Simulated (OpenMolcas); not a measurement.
**Single-point calculation, with input and output: CH₃BFN (charge −1) (part 1 of 2)**

System: CH₃BFN, charge −1, multiplicity 2.
Method: BLYP/aug-cc-pVDZ, UKS (OpenMolcas 26.06).

The geometry is that of the parent species in another charge or spin state. The geometry comes from this level: PBE0-D4/def2-TZVP.

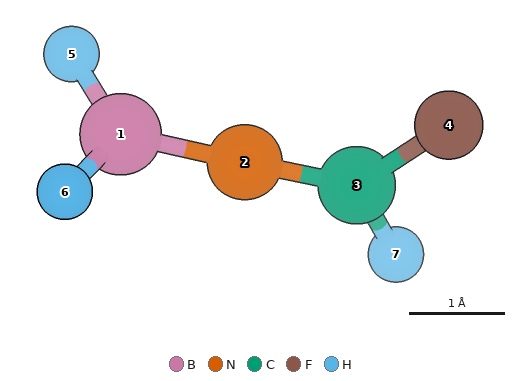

**Figure 1.** The structure as given in the input (ball-and-stick view, seen at a tilt; atoms are numbered from 1 in the order of the input). Bond lengths as drawn: B–H 1.20 Å, B–N 1.36 Å, C–F 1.34 Å, C–H 1.09 Å and C–N 1.22 Å.

### The input
```
* CH3BFN Kohn-Sham DFT
&GATEWAY
BASLIB=$CurrDir
COORD
7
angstrom
B       -0.480500       1.089800       0.570900
N        0.018600      -0.008400      -0.066500
C        0.466800      -1.006900      -0.611700
F        0.739900      -2.132000       0.060700
H        0.284400       1.897100       1.009900
H       -1.666300       1.214200       0.659800
H        0.698200      -1.122000      -1.669000
BASIS=aug-cc-pVDZ
GROUP=NoSym
&SEWARD
GRIDINPUT
Grid=UltraFine
End of Grid
&SCF
UHF
CHARGE=-1
SPIN=2
KSDFT=BLYP
THRESHOLDS=1e-10 1e-07 1e-07 1e-05
PRORBITALS=1 1
```

Run on 1 thread of AMD EPYC (Zen 3), 176 GiB of memory available, shared host.

Run as:
```bash
export MOLCAS_MEM=1860
pymolcas mol.inp > mol.log
```

### The program's output
```
--- Start Module: gateway ---

                                              &GATEWAY

                       available to each process: 1.9 GB of memory, 1 thread

 Basis Set     1 Label: B.AUG-CC-PVDZ
 Basis set is read from library:.
 basistype.tbl is not found

 Basis Set     2 Label: N.AUG-CC-PVDZ
 Basis set is read from library:.
 basistype.tbl is not found

 Basis Set     3 Label: C.AUG-CC-PVDZ
 Basis set is read from library:.
 basistype.tbl is not found

 Basis Set     4 Label: F.AUG-CC-PVDZ
 Basis set is read from library:.
 basistype.tbl is not found

 Basis Set     5 Label: H.AUG-CC-PVDZ
 Basis set is read from library:.
 basistype.tbl is not found

++    Symmetry information:
      ---------------------

                    Character Table for C1

                             E
                    a        1  x, y, xy, Rz, z, xz, Ry, yz, Rx, I
--

++    Basis set information:
      ----------------------

      Basis set label: B.AUG-CC-PVDZ.........

      Electronic valence basis set:
      ------------------
      Associated Effective Charge   5.000000 au
      Associated Actual Charge      5.000000 au
      Nuclear Model: Point charge

      Shell  nPrim  nBasis  Cartesian Spherical Contaminant
         s      10       4        X
         p       5       3        X
         d       2       2                 X

      Basis set label: N.AUG-CC-PVDZ.........

      Electronic valence basis set:
      ------------------
      Associated Effective Charge   7.000000 au
      Associated Actual Charge      7.000000 au
      Nuclear Model: Point charge

      Shell  nPrim  nBasis  Cartesian Spherical Contaminant
         s      10       4        X
         p       5       3        X
         d       2       2                 X

      Basis set label: C.AUG-CC-PVDZ.........

      Electronic valence basis set:
      ------------------
      Associated Effective Charge   6.000000 au
      Associated Actual Charge      6.000000 au
      Nuclear Model: Point charge

      Shell  nPrim  nBasis  Cartesian Spherical Contaminant
         s      10       4        X
         p       5       3        X
         d       2       2                 X

      Basis set label: F.AUG-CC-PVDZ.........

      Electronic valence basis set:
      ------------------
      Associated Effective Charge   9.000000 au
      Associated Actual Charge      9.000000 au
      Nuclear Model: Point charge

      Shell  nPrim  nBasis  Cartesian Spherical Contaminant
         s      10       4        X
         p       5       3        X
         d       2       2                 X

      Basis set label: H.AUG-CC-PVDZ.........

      Electronic valence basis set:
      ------------------
      Associated Effective Charge   1.000000 au
      Associated Actual Charge      1.000000 au
      Nuclear Model: Point charge

      Shell  nPrim  nBasis  Cartesian Spherical Contaminant
         s       5       3        X
         p       2       2        X
--

++    Molecular structure info:
      -------------------------

                    ************************************************
                    **** Cartesian Coordinates / bohr, angstrom ****
                    ************************************************

     Center  Label                x              y              z                     x              y              z
        1      B1              -0.908013       2.059424       1.078845             -0.480500       1.089800       0.570900
        2      N2               0.035149      -0.015874      -0.125667              0.018600      -0.008400      -0.066500
        3      C3               0.882124      -1.902765      -1.155945              0.466800      -1.006900      -0.611700
        4      F4               1.398208      -4.028896       0.114706              0.739900      -2.132000       0.060700
        5      H5               0.537438       3.584999       1.908434              0.284400       1.897100       1.009900
        6      H6              -3.148851       2.294505       1.246841             -1.666300       1.214200       0.659800
        7      H7               1.319407      -2.120273      -3.153953              0.698200      -1.122000      -1.669000

                    ***************************************
                    *    InterNuclear Distances / bohr    *
                    ***************************************

               1 B1            2 N2            3 C3            4 F4            5 H5            6 H6
    1 B1       0.000000
    2 N2       2.578228        0.000000
    3 C3       4.888540        2.310671        0.000000
    4 F4       6.581478        4.245004        2.530085        0.000000
    5 H5       2.259409        4.166071        6.294823        7.869548        0.000000
    6 H6       2.259389        4.166471        6.295969        7.870380        3.961288        0.000000
    7 H7       6.351995        3.904911        2.056832        3.785919        7.667423        7.669588

               7 H7
    7 H7       0.000000

                    *******************************************
                    *    InterNuclear Distances / angstrom    *
                    *******************************************

               1 B1            2 N2            3 C3            4 F4            5 H5            6 H6
    1 B1       0.000000
    2 N2       1.364340        0.000000
    3 C3       2.586904        1.222754        0.000000
    4 F4       3.482768        2.246359        1.338863        0.000000
    5 H5       1.195628        2.204590        3.331077        4.164386        0.000000
    6 H6       1.195617        2.204802        3.331683        4.164826        2.096223        0.000000
    7 H7       3.361331        2.066390        1.088429        2.003422        4.057425        4.058571

               7 H7
    7 H7       0.000000

                    **************************************
                    *    Valence Bond Angles / degree    *
                    **************************************
                          Atom centers                 Phi
                      2 N2       1 B1       5 H5       118.75
                      2 N2       1 B1       6 H6       118.77
                      5 H5       1 B1       6 H6       122.48
                      1 B1       2 N2       3 C3       178.61
                      2 N2       3 C3       4 F4       122.48
                      2 N2       3 C3       7 H7       126.68
                      4 F4       3 C3       7 H7       110.83

           ***************************************************************
           *              Valence Dihedral Angles / degree               *
           ***************************************************************
                    Atom centers                       Phi1     Phi2     Theta
           3 C3       2 N2       1 B1       5 H5        178.61   118.75    89.27
           3 C3       2 N2       1 B1       6 H6        178.61   118.77   -91.34
           1 B1       2 N2       3 C3       4 F4        178.61   122.48     1.06
           1 B1       2 N2       3 C3       7 H7        178.61   126.68  -178.91
--

            Nuclear Potential Energy            101.27701380 au

--- Stop Module: gateway /rc=_RC_ALL_IS_WELL_ ---

--- Start Module: seward ---

                                              &SEWARD

                       available to each process: 1.9 GB of memory, 1 thread

               SEWARD will generate:
                  Multipole Moment integrals up to order  2
                  Kinetic Energy integrals
                  Nuclear Attraction integrals (point charge)
                  One-Electron Hamiltonian integrals
                  Velocity integrals
                  Orbital angular momentum around (  0.4462  -1.2389  -0.0266 )
                  Velocity quadrupole around (  0.4462  -1.2389  -0.0266 )
                  Two-Electron Repulsion integrals

                   Integrals are discarded if absolute value <: 1.00E-14
                   Integral cutoff threshold is set to       <: 1.00E-16

            Nuclear Potential Energy            101.27701380 au

      Basis set specifications :
      Symmetry species         a
      Basis functions          119

--- Stop Module: seward /rc=_RC_ALL_IS_WELL_ ---
--- Module seward spent 8 seconds ---

--- Start Module: scf ---

                                                &SCF

                       available to each process: 1.9 GB of memory, 1 thread

++    Input section:
      --------------

      Header of the integral files:

      Cartesian coordinates in angstrom:
      -----------------------------------------------------
      No.  Label        X            Y            Z
      -----------------------------------------------------
       1   B1        -0.48050000   1.08980000   0.57090000
       2   N2         0.01860000  -0.00840000  -0.06650000
       3   C3         0.46680000  -1.00690000  -0.61170000
       4   F4         0.73990000  -2.13200000   0.06070000
       5   H5         0.28440000   1.89710000   1.00990000
       6   H6        -1.66630000   1.21420000   0.65980000
       7   H7         0.69820000  -1.12200000  -1.66900000
      -----------------------------------------------------
      Nuclear repulsion energy =  101.27701380
--

++    Orbital specifications:
      -----------------------

      Symmetry species               1
                                     a
      Frozen orbitals                0
      Start temperature = 0.500
      End temperature   = 0.010
      Temperature Factor= 0.460
      Deleted orbitals               0
      Total number of orbitals     119
      Number of basis functions    119
--

      Molecular charge                          -1.000

      Numerical integration parameters
      --------------------------------
      Radial quadrature type:                         MHL
      Size of radial grid:                            99
      Lebedev angular grid:                           41
      Angular grid pruned with the crowding factor:  1.00E+10
                                 and fading factor:  1.00E+01
      Screening threshold for integral computation:   1.00E-11
      Radial quadrature accuracy:                     1.00E-25
      Maximum batch size:                             128
      AO values are stored on disk
      The same grid will be used for all iterations.

      DFT functional specifications
      -----------------------------
      Using Libxc version: 6.2.2
      Please cite the following reference:
      S. Lehtola, C. Steigemann, M. J.T. Oliveira, and M. A.L. Marques.,  SoftwareX 7, 1–5 (2018) doi:10.1016/j.softx.2017.11.002

      * Becke 88
        - A. D. Becke.,  Phys. Rev. A 38, 3098 (1988) doi:10.1103/PhysRevA.38.3098
      * Lee, Yang & Parr
        - C. Lee, W. Yang, and R. G. Parr.,  Phys. Rev. B 37, 785 (1988) doi:10.1103/PhysRevB.37.785
        - B. Miehlich, A. Savin, H. Stoll, and H. Preuss.,  Chem. Phys. Lett. 157, 200 (1989) doi:10.1016/0009-2614(89)87234-3

++    Optimization specifications:
      ----------------------------

      SCF Algorithm: Conventional USCF
      D(i)-D(i-1) density differences are used
      Number of density matrices in core                 5
      Maximum number of NDDO SCF iterations            400
      Maximum number of HF SCF iterations              400
      Threshold for SCF energy change             1.00E-10
      Threshold for density matrix                1.00E-07
      Threshold for Fock matrix                   1.00E-07
      Threshold for linear dependence             1.00E-09
      Threshold at which DIIS is turned on        1.50E-01
      Maximum depth in the DIIS procedure                5
      Maximum depth in the BFGS Hessian update          30
      Threshold at which QNR/C2DIIS is turned on  7.50E-02
      Threshold for Norm(delta) (QNR/C2DIIS)      1.00E-05
      All orbitals punched on: UHFORB
--

      Input vectors read from INPORB
      Orbital file label: *Guess orbitals

++ Convergence information
                               UHF BLYP       iterations: Energy and convergence statistics

Iter     Tot. BLYP       One-elec.       Two-elec.     Energy      Max Dij or  Max Fij      DNorm      TNorm      AccCon     Time
         Energy          Energy          Energy        Change      Delta Norm                                                in Sec.
   1  -214.173006364  -528.083312220   212.633292053   0.00E+00    2.28E-01*   5.02E-01*    1.70E+01   1.60E+02   None         6.
   2  -207.090018962  -493.360334915   184.993302151   7.08E+00*   8.68E-02*   1.73E-01*    1.08E+03   1.44E+02   EDIIS        5.
   3  -217.462008966  -532.794580541   214.055557772  -1.04E+01*   2.80E-01*   3.76E-01*    5.84E+01   1.58E+02   EDIIS        4.
   4  -200.518731125  -491.900148746   190.104403819   1.69E+01*   4.24E-01*   2.25E-01*    1.33E+02   1.52E+02   EDIIS        4.
   5  -218.539260370  -531.396900332   211.580626160  -1.80E+01*   3.07E-01*   1.58E-01*    1.90E+02   1.60E+02   EDIIS        4.
   6  -218.840474855  -533.740714134   213.623225477  -3.01E-01*   2.07E-01*   1.14E-01*    5.82E+01   1.59E+02   EDIIS        4.
   7  -219.234538669  -531.943438477   211.431886005  -3.94E-01*   4.12E-01*   8.51E-02*    2.09E+01   1.59E+02   EDIIS        4.
   8  -218.966783563  -530.779130968   210.535333602   2.68E-01*   1.48E-01*   3.42E-02*    4.19E+01   1.59E+02   EDIIS        5.
   9  -219.278027501  -532.626663018   212.071621715  -3.11E-01*   5.57E-01*   3.85E-02*    2.22E+01   1.59E+02   EDIIS        5.
  10  -219.291608817  -532.454604842   211.885982222  -1.36E-02*   4.69E-01*   2.45E-02*    2.80E+01   1.60E+02   EDIIS        4.
  11  -219.297878331  -531.670511871   211.095619737  -6.27E-03*   8.16E-02*   1.03E-02*    2.89E+01   1.59E+02   EDIIS        4.

       Fermi aufbau procedure completed!
      nOcc(alpha)=   16
      nOcc(beta) =   15
```

Run time: the OpenMolcas run behind this (7 atoms in its input) took 2.5 min (wall time) on one thread of AMD EPYC 7R43 (Zen 3). The machine was shared with other jobs, which can slow a run.
